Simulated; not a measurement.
## Run report: VRu, single-point calculation

System: VRu (Pm-3m, 2 atoms in the cell).
Method: DFT LDA, scalar-relativistic, plane waves, PAW, spin-polarised.

The structure derives from an entry of the Crystallography Open Database. Figures and captions count atoms from 1; the log counts them from 0 in places.

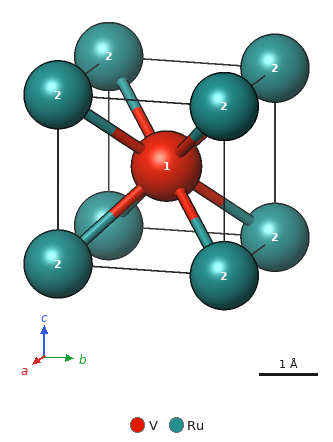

The structure (ball-and-stick view of the cell of the calculation, seen slightly off an axis; atoms are numbered from 1 in the order of the input). An atom can appear more than once, as a periodic image. Near neighbours in the periodic cell (some may lie outside the picture): V has 8 Ru at 2.60 Å; Ru has 8 V at 2.60 Å.

Input:
```yaml
crystal:
  lattice:
    - [3.0, 0.0, 0.0]
    - [0.0, 3.0, 0.0]
    - [0.0, 0.0, 3.0]
  atoms:
    - { symbol: V, position: [0.5, 0.5, 0.5], spin: 2.0 }
    - { symbol: Ru, position: [0.0, 0.0, 0.0] }
basis:
  ecutwfc: 420
kpoints:
  mp_grid: { grid: [6, 6, 6] }
hamiltonian:
  xc: lda
scf:
  occupations: { method: gaussian, width: 0.1 }
  lower_state_search: "off"
output:
  forces: true
  stress: true
  eigenvalues: true
  populations: true
magnetization:
  spin_polarized: true
```

Machine: 1 thread of Arm Neoverse V1, 24 GiB of memory available, shared host.

Run as:
```bash
dft run input.yaml --threads 1 --pin off --max-ram 3072MiB --backend cpu --events-out ev --progress --plain --runs-dir out
```

Log:
```
Engine: dft, aarch64-unknown-linux-gnu
Pseudopotentials: kind: paw
Pseudopotential: V, paw, valence charge 13, recommended cutoff 420 eV (normal), V.paw
Pseudopotential: Ru, paw, valence charge 16, recommended cutoff 420 eV (normal), Ru.paw
Functional definition: SPW92
  exchange = slater_x
  correlation = pw_c
Crystal: 2 atoms, lattice volume = 27.000 Å³
Basis set: ecut = 420 eV, 515 PW (Γ)
Bands: 20, of which v1, the nominal top of the filled ones, is band 15 counted from 1 (14 counted from 0)
Symmetry: 48 space group operations
Space group: Pm-3m (ITA 221), of the structure as read, at distance tolerance 3.0e-5 Å
Magnetic group: BNS 221.92 (UNI 1594), of the structure as read, at distance tolerance 3.0e-5 Å
k-points: 20 of 216
Non-local potential: V, projectors of the file, l = 0: 3, l = 1: 2, l = 2: 3, l = 3: 1
Non-local potential: Ru, projectors of the file, l = 0: 3, l = 1: 2, l = 2: 2, l = 3: 1
PAW form: soft (Blöchl's): semilocal exchange-correlation on the pseudo side does not see the compensation charge
PAW frozen core: V, regenerated for the run's functional, and the local potential with it (the file was generated under x = pbe(κ = 0.804, μ = 0.2195149727645171), c = pbe(β = 0.06672455060314922))
PAW frozen core: Ru, regenerated for the run's functional, and the local potential with it (the file was generated under x = pbe(κ = 0.804, μ = 0.2195149727645171), c = pbe(β = 0.06672455060314922))
PAW one-centre angular grid: V, 590 points (default); XC on 64 Gauss nodes
PAW one-centre angular grid: Ru, 590 points (default); XC on 64 Gauss nodes
Initial density: superposition of atomic densities (chi_scale 0.1, normalization cell)
Starting moments: Σ|m| = 2 μB on 1 of 2 sites
Initial wavefunctions: pseudopotential atomic-orbital guess
Functional: x = slater, c = lda
SCF iter   1: F=—  HF=-8620.720449 eV  |F-HF|=—  |Δ(HF+E_count)|=         —  Δρ=1.11e-1 (↑1.02e-1 ↓1.11e-1)  dr2=1.18e1  dr2_m=8.78e-1  M=0.903 μB ∫|m|=1.208 μB  β_m=0.30  ethr=3.10e-3  ⟨swp⟩=5.0  Hψ=3071  notcnv=0
preconditioner: auto → none  [metal: Δε(μ)=0.059 eV  Ē_g=5.558 eV  σ=0.100 eV  W_gap=0.31  n_scr=6 (ndim 8)  ℏωp=25.8 eV  f_vac=0.000  D(μ)=2.10/eV (n_scr^D=26)  sad-step TF]
SCF iter   2: F=—  HF=-8619.435534 eV  |F-HF|=—  |Δ(HF+E_count)|=    1.28e0  Δρ=8.83e-2 (↑8.83e-2 ↓3.50e-2)  dr2=1.60e0  dr2_m=6.60e-1  M=0.854 μB ∫|m|=1.032 μB  β_m=0.30  ethr=3.10e-3  ⟨swp⟩=2.2  Hψ=1639  notcnv=0  defer=35
SCF iter   3: F=—  HF=-8619.075117 eV  |F-HF|=—  |Δ(HF+E_count)|=   3.60e-1  Δρ=4.18e-2 (↑3.46e-2 ↓4.18e-2)  dr2=5.21e-1  dr2_m=2.55e-1  M=0.845 μB ∫|m|=1.088 μB  β_m=0.30  ethr=3.10e-3  ⟨swp⟩=2.2  Hψ=1373  notcnv=0  defer=35
SCF iter   4: F=—  HF=-8619.030664 eV  |F-HF|=—  |Δ(HF+E_count)|=   4.45e-2  Δρ=2.70e-2 (↑2.70e-2 ↓2.65e-2)  dr2=2.18e-2  dr2_m=1.62e-1  M=0.826 μB ∫|m|=1.010 μB  β_m=0.30  ethr=1.80e-3  ⟨swp⟩=2.0  Hψ=1255  notcnv=0  defer=33
SCF iter   5: F=—  HF=-8619.052733 eV  |F-HF|=—  |Δ(HF+E_count)|=   2.21e-2  Δρ=2.19e-2 (↑2.19e-2 ↓2.12e-2)  dr2=1.51e-3  dr2_m=1.14e-1  M=0.767 μB ∫|m|=0.944 μB  β_m=0.30  ethr=7.53e-5  ⟨swp⟩=2.3  Hψ=1446  notcnv=0  defer=30
SCF iter   6: F=—  HF=-8619.066139 eV  |F-HF|=—  |Δ(HF+E_count)|=   1.34e-2  Δρ=1.85e-2 (↑1.85e-2 ↓1.81e-2)  dr2=1.83e-4  dr2_m=8.30e-2  M=0.714 μB ∫|m|=0.882 μB  β_m=0.30  ethr=5.21e-6  ⟨swp⟩=2.1  Hψ=1201  notcnv=0  defer=30
SCF iter   7: F=—  HF=-8619.076354 eV  |F-HF|=—  |Δ(HF+E_count)|=   1.02e-2  Δρ=1.59e-2 (↑1.59e-2 ↓1.58e-2)  dr2=1.19e-4  dr2_m=6.21e-2  M=0.665 μB ∫|m|=0.825 μB  β_m=0.30  ethr=6.31e-7  ⟨swp⟩=2.0  Hψ=1273  notcnv=0  defer=30
SCF iter   8: F=—  HF=-8619.084098 eV  |F-HF|=—  |Δ(HF+E_count)|=   7.74e-3  Δρ=1.38e-2 (↑1.38e-2 ↓1.37e-2)  dr2=1.90e-5  dr2_m=4.67e-2  M=0.624 μB ∫|m|=0.774 μB  β_m=0.30  ethr=4.09e-7  ⟨swp⟩=2.0  Hψ=1356  notcnv=0  defer=30
SCF iter   9: F=—  HF=-8619.090040 eV  |F-HF|=—  |Δ(HF+E_count)|=   5.94e-3  Δρ=1.21e-2 (↑1.21e-2 ↓1.20e-2)  dr2=8.84e-6  dr2_m=3.60e-2  M=0.586 μB ∫|m|=0.726 μB  β_m=0.30  ethr=6.54e-8  ⟨swp⟩=2.5  Hψ=1359  notcnv=0  defer=30
SCF iter  10: F=—  HF=-8619.094710 eV  |F-HF|=—  |Δ(HF+E_count)|=   4.67e-3  Δρ=1.07e-2 (↑1.07e-2 ↓1.06e-2)  dr2=2.81e-5  dr2_m=2.81e-2  M=0.552 μB ∫|m|=0.682 μB  β_m=0.30  ethr=3.05e-8  ⟨swp⟩=2.7  Hψ=1401  notcnv=0  defer=30
Mixer restart at iter 10: flushing history
spin-set hold released at iteration 10 (site moments contracting): the magnetisation degrees of freedom join the quasi-Newton model from the next iteration; the mixer history was flushed
SCF iter  11: F=—  HF=-8619.098411 eV  |F-HF|=—  |Δ(HF+E_count)|=   3.70e-3  Δρ=9.52e-3 (↑9.52e-3 ↓9.35e-3)  dr2=2.34e-5  dr2_m=2.20e-2  M=0.522 μB ∫|m|=0.643 μB  β_m=0.28  ethr=3.05e-8  ⟨swp⟩=2.6  Hψ=1367  notcnv=0  defer=30
SCF iter  12: F=—  HF=-8619.108025 eV  |F-HF|=—  |Δ(HF+E_count)|=   9.61e-3  Δρ=5.98e-3 (↑5.21e-3 ↓5.98e-3)  dr2=4.90e-4  dr2_m=7.71e-3  M=0.419 μB ∫|m|=0.506 μB  β_m=0.54  ethr=3.05e-8  ⟨swp⟩=3.1  Hψ=1637  notcnv=0  defer=30
SCF iter  13: F=—  HF=-8619.114920 eV  |F-HF|=—  |Δ(HF+E_count)|=   6.89e-3  Δρ=3.79e-3 (↑3.79e-3 ↓1.76e-3)  dr2=1.09e-2  dr2_m=5.28e-4  M=0.266 μB ∫|m|=0.306 μB  β_m=0.38  ethr=3.05e-8  ⟨swp⟩=3.6  Hψ=1930  notcnv=0  defer=29
SCF iter  14: F=—  HF=-8619.114407 eV  |F-HF|=—  |Δ(HF+E_count)|=   5.13e-4  Δρ=1.67e-3 (↑9.25e-4 ↓1.67e-3)  dr2=1.17e-4  dr2_m=3.73e-4  M=0.243 μB ∫|m|=0.280 μB  β_m=0.69  ethr=3.05e-8  ⟨swp⟩=2.8  Hψ=1614  notcnv=0  defer=29
SCF iter  15: F=—  HF=-8619.115125 eV  |F-HF|=—  |Δ(HF+E_count)|=   7.17e-4  Δρ=6.48e-4 (↑6.48e-4 ↓5.20e-4)  dr2=2.72e-5  dr2_m=7.87e-5  M=0.175 μB ∫|m|=0.196 μB  β_m=0.80  ethr=3.05e-8  ⟨swp⟩=3.0  Hψ=1588  notcnv=0  defer=29
SCF iter  16: F=—  HF=-8619.115355 eV  |F-HF|=—  |Δ(HF+E_count)|=   2.31e-4  Δρ=3.87e-4 (↑2.50e-4 ↓3.87e-4)  dr2=1.50e-5  dr2_m=2.23e-5  M=0.123 μB ∫|m|=0.135 μB  β_m=0.75  ethr=3.05e-8  ⟨swp⟩=2.7  Hψ=1495  notcnv=0  defer=26
SCF iter  17: F=—  HF=-8619.115382 eV  |F-HF|=—  |Δ(HF+E_count)|=   2.70e-5  Δρ=2.81e-4 (↑2.81e-4 ↓2.41e-4)  dr2=1.56e-6  dr2_m=1.66e-5  M=0.110 μB ∫|m|=0.120 μB  β_m=0.88  ethr=3.05e-8  ⟨swp⟩=2.0  Hψ=1378  notcnv=0  defer=22
SCF iter  18: F=—  HF=-8619.115435 eV  |F-HF|=—  |Δ(HF+E_count)|=   5.23e-5  Δρ=1.85e-4 (↑1.39e-4 ↓1.85e-4)  dr2=1.14e-6  dr2_m=6.35e-6  M=0.076 μB ∫|m|=0.083 μB  β_m=0.80  ethr=5.37e-9  ⟨swp⟩=3.0  Hψ=1565  notcnv=0  defer=22
SCF iter  19: F=—  HF=-8619.115465 eV  |F-HF|=—  |Δ(HF+E_count)|=   3.06e-5  Δρ=5.87e-5 (↑5.07e-5 ↓5.87e-5)  dr2=7.27e-8  dr2_m=6.99e-7  M=0.034 μB ∫|m|=0.037 μB  β_m=0.84  ethr=3.45e-10  ⟨swp⟩=5.5  Hψ=4312  notcnv=0
SCF iter  20: F=—  HF=-8619.115471 eV  |F-HF|=—  |Δ(HF+E_count)|=   5.46e-6  Δρ=3.14e-5 (↑3.14e-5 ↓2.21e-5)  dr2=2.46e-7  dr2_m=1.08e-7  M=0.014 μB ∫|m|=0.016 μB  β_m=0.92  ethr=2.51e-10  ⟨swp⟩=7.0  Hψ=3770  notcnv=0
SCF iter  21: F=—  HF=-8619.115472 eV  |F-HF|=—  |Δ(HF+E_count)|=   1.14e-6  Δρ=1.34e-5 (↑1.34e-5 ↓8.72e-6)  dr2=1.07e-7  dr2_m=3.37e-9  M=0.002 μB ∫|m|=0.002 μB  β_m=0.96  ethr=2.51e-10  ⟨swp⟩=3.0  Hψ=1612  notcnv=0
iter 22 did not close the SCF: its close was put off for a magnetic moment that had not settled (scf_convergence_deferred on its scf_iter line)
SCF iter  22: F=-8619.115472 eV  HF=-8619.115472 eV  |F-HF|=1.24e-8  |Δ(HF+E_count)|=   1.09e-7  Δρ=9.25e-6 (↑9.25e-6 ↓6.50e-6)  dr2=1.90e-8  dr2_m=1.07e-8  M=-0.005 μB ∫|m|=0.005 μB  β_m=0.96  ethr=2.51e-10  ⟨swp⟩=5.8  Hψ=3168  notcnv=0
iter 23 did not close the SCF: its close was put off for a magnetic moment that had not settled (scf_convergence_deferred on its scf_iter line)
SCF iter  23: F=-8619.115472 eV  HF=-8619.115472 eV  |F-HF|=3.27e-11  |Δ(HF+E_count)|=   9.94e-8  Δρ=2.85e-6 (↑2.85e-6 ↓2.79e-6)  dr2=8.64e-10  dr2_m=1.27e-9  M=-0.002 μB ∫|m|=0.002 μB  β_m=0.94  ethr=6.55e-11  ⟨swp⟩=2.2  Hψ=2979  notcnv=0
iter 24 did not close the SCF: its close was put off for a magnetic moment that had not settled (scf_convergence_deferred on its scf_iter line)
SCF iter  24: F=-8619.115472 eV  HF=-8619.115472 eV  |F-HF|=1.28e-9  |Δ(HF+E_count)|=   1.16e-8  Δρ=1.81e-6 (↑1.81e-6 ↓1.20e-6)  dr2=1.58e-9  dr2_m=1.81e-10  M=-0.001 μB ∫|m|=0.001 μB  β_m=0.81  ethr=2.98e-12  ⟨swp⟩=1.1  Hψ=2565  notcnv=0
SCF iter  25: F=-8619.115472 eV  HF=-8619.115472 eV  |F-HF|=1.46e-11  |Δ(HF+E_count)|=   1.70e-9  Δρ=2.89e-7 (↑2.89e-7 ↓2.42e-7)  dr2=2.38e-11  dr2_m=8.40e-12  M=-0.000 μB ∫|m|=0.000 μB  ethr=2.98e-12  ⟨swp⟩=1.1  Hψ=2360  notcnv=0
WARN: the starting moments were not kept: the SCF closed with an absolute magnetisation of 1.2e-4 μB, where they sum to 2 μB in size (1 site). That is at most 0.1 of that sum. Measured as dr2_m measures the in/out step, that magnetisation stands 1.0e-8 eV from none, at or under the dr2_threshold of 1.0e-7 eV: it is no larger than a step whose dr2_m would equal this threshold. The system may hold no moment; this SCF shows only that its start led to no more than that. To try another start: raise the starting moments (crystal.atoms[].spin, magnetization.per_species, magnetization.initial_magnetization, or on a non-collinear deck that types none of these the spinor_matrix: blocks that start its atoms; where the total moment is fixed, keep their sum and leave initial_magnetization as it is; typed ones take the place of any that the run laid by itself, positive ones on a crystal's lanthanoids without a Hubbard term where scf.initial_density.shell_occupations: [] is typed) or, if the notice of its spin-set hold's release reads "site moments contracting" or "site moments show no strong build", lengthen the hold (scf.mixing.spin_hold: { on: { confirm: 4 } }). Each may lead to a state that holds a moment. A second SCF, from the converged charge density, with the starting moments and any scf.initial_density.shell_occupations laid on it anew, would have followed, and was not run: the deck does not ask for one (magnetization.retry_lost_moments is false, the default). To let it run, set magnetization.retry_lost_moments: true and run the deck again, where that key's refused combinations let it; where memory then withholds it, that run's warning says so.
SCF 1 converged in 25 iterations: F = -8619.115472 eV  dr2 = 2.38e-11
  greatest PAW one-centre occupation: 1.000 electrons in one spin orbital (limit 2), on the V atom at site 0 (counted from 0), in its partial waves of l = 0
```

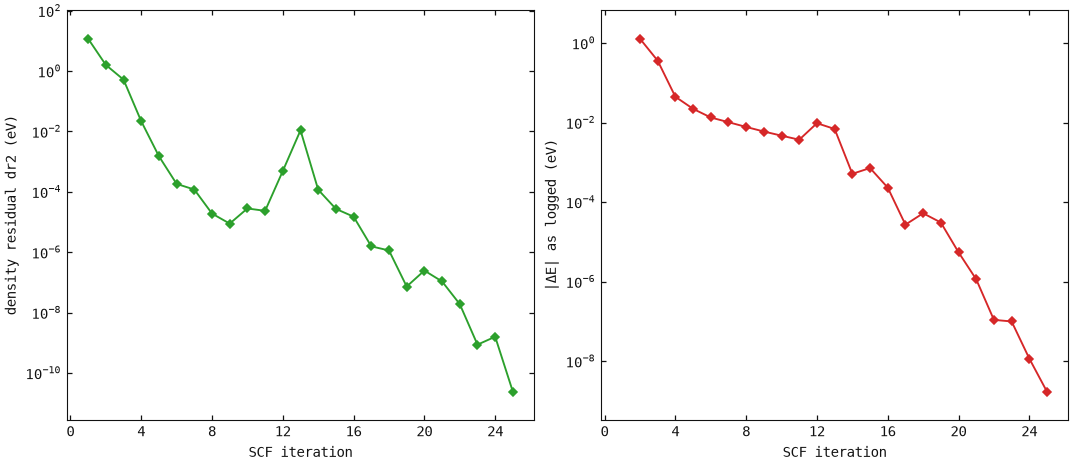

Convergence of the self-consistent field: density residual dr2 and size of the energy change against the SCF iteration. The residual falls unevenly and jumps up by a factor of two or more 4 times on the way down.

```
SCF converged after 25 iterations
Magnetization: -0.0001 μB (14.4999 up, 14.5001 down)
Absolute magnetization: 0.0001 μB (∫|ρ↑−ρ↓|, with the PAW one-centre terms)
Spin contamination: 0.0000 ħ² per cell (⟨S²⟩ above its minimum at these occupations)
Per-site moments (μB) at R_I (Å): [(-0.00010638862040228372, 1.0717064371832428), (1.1968078660056813e-6, 1.0717064371832428)]
Free energy (F): -8619.115472 eV
Harris-Foulkes:  -8619.115472 eV  (|F-HF|=1.46e-11)
Internal energy: -8619.099067 eV  (E = F + TS)
E sigma→0 (E₀):  -8619.107269 eV
Entropy (-TS):   -0.016405 eV (-8.203 meV/atom)
Fermi energy:    20.432521 eV
--- Per-component energies (eV) ---
  E_band       = -213.719579
  E_kinetic    = 849.758660
  E_local      = -2176.810391  (includes V_loc(G=0)·N_el)
  E_nonlocal   = 306.189994
  E_hartree    = 816.419745
  E_xc         = -319.059193
  E_vxc        = -404.025140  (∫ρ·V_xc dr)
  E_paw        = -4401.910395  (= ΣΔE_a)
  E_vpaw       = -421.672291  (= ΣTr[D̂ρ^β])
  E_aug_tail   = 0.000019  (compensation charges beyond the density's cutoff)
  E_ewald      = -3694.605340
  E_core_change = 0.917835  (= ΣΔE_core)
  E_smearing   = -0.016405  (= −TS)
  E_closure    = 0.000000  (closes the sum)
  Σ components = -8619.115472   (vs F -8619.115472, Δ=0.00e0)
--- Forces (eV/Å), atoms counted from 1 ---
  atom   1  V      0.00000000     0.00000000     0.00000000
  atom   2  Ru    -0.00000000     0.00000000     0.00000000
  max |Σ_I F_I| component: 1.75e-29 eV/Å
--- Stress (GPa, compression-positive) ---
      -13.796489       0.000000       0.000000
        0.000000     -13.796489       0.000000
        0.000000       0.000000     -13.796489
  P = ⅓ Tr σ = -13.7965 GPa (-137.965 kbar)
--- Band table (eV; the first three rows and the last of 40) ---
  k-point 0 ↑: bands = ["-52.7164", "-43.7415", "-22.6986", "-22.6986", "-22.6986", "-17.8025", "-17.8025", "-17.8025", "12.4525", "14.7404", "14.7404", "18.3222", "18.3222", "18.3222", "21.0566", "21.0566", "22.6695", "22.6695", "22.6695", "29.6355"]
  k-point 1 ↑: bands = ["-52.7122", "-43.7389", "-22.7407", "-22.6899", "-22.6899", "-17.8532", "-17.8070", "-17.8070", "13.0298", "15.0224", "15.1620", "18.2544", "18.2544", "18.5303", "20.5717", "21.2338", "21.8502", "21.8502", "22.3679", "27.7296"]
  k-point 2 ↑: bands = ["-52.7038", "-43.7336", "-22.8240", "-22.6723", "-22.6723", "-17.9534", "-17.8161", "-17.8161", "14.4365", "15.7764", "16.0999", "18.1671", "18.1671", "19.0778", "19.4240", "20.6042", "20.6042", "21.6370", "21.6460", "24.6111"]
  k-point 19 ↓: bands = ["-52.6701", "-43.6973", "-22.8338", "-22.8338", "-22.8338", "-17.9725", "-17.9725", "-17.9725", "16.2231", "16.2231", "16.2231", "18.2824", "18.2824", "18.2824", "20.6556", "20.6556", "22.0163", "22.0163", "29.9088", "29.9088"]
--- Löwdin populations: 2 sites ---
  site symbol       q [e]    m [muB]
     0      V     12.6466    -0.0001
     1     Ru     16.1090     0.0000
  spilling = 0.008428 (of n_electrons = 29.000000)
```

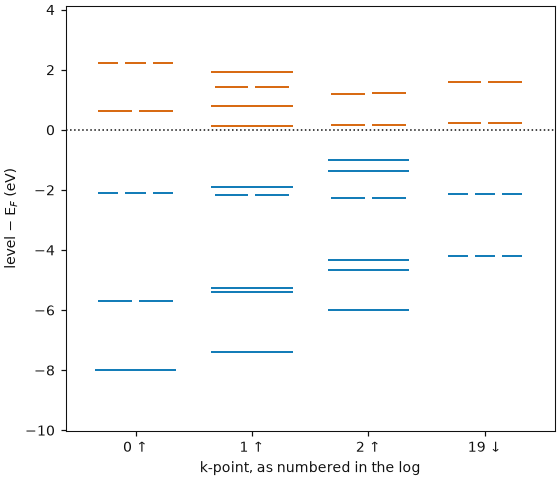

Kohn–Sham levels near the Fermi level (dotted) at the few k-points that the log prints; levels within 0.02 eV of each other stand side by side. The system is metallic on the full mesh.

Results in brief:

| quantity | value |
| --- | --- |
| outcome | converged |
| space group (tolerance 0.01 Å) | Pm-3m (221) |
| electrons treated | 29 |
| free energy | −8619.1155 eV |
| Fermi energy | 20.433 eV |
| gap on the k-point mesh | none (metallic) |
| net moment of the cell | 0.00 μB |
| integrated absolute moment | 0.00 μB |
| pressure | −13.80 GPa |
| largest force (length of the vector) | under 0.001 eV/Å |
| wall time | 5 s |
| peak memory | 0.28 GiB |

Notes:

The program warns: some starting moments were not kept. The cell is under a tension of 13.8 GPa at this level, so it is not at its equilibrium volume.
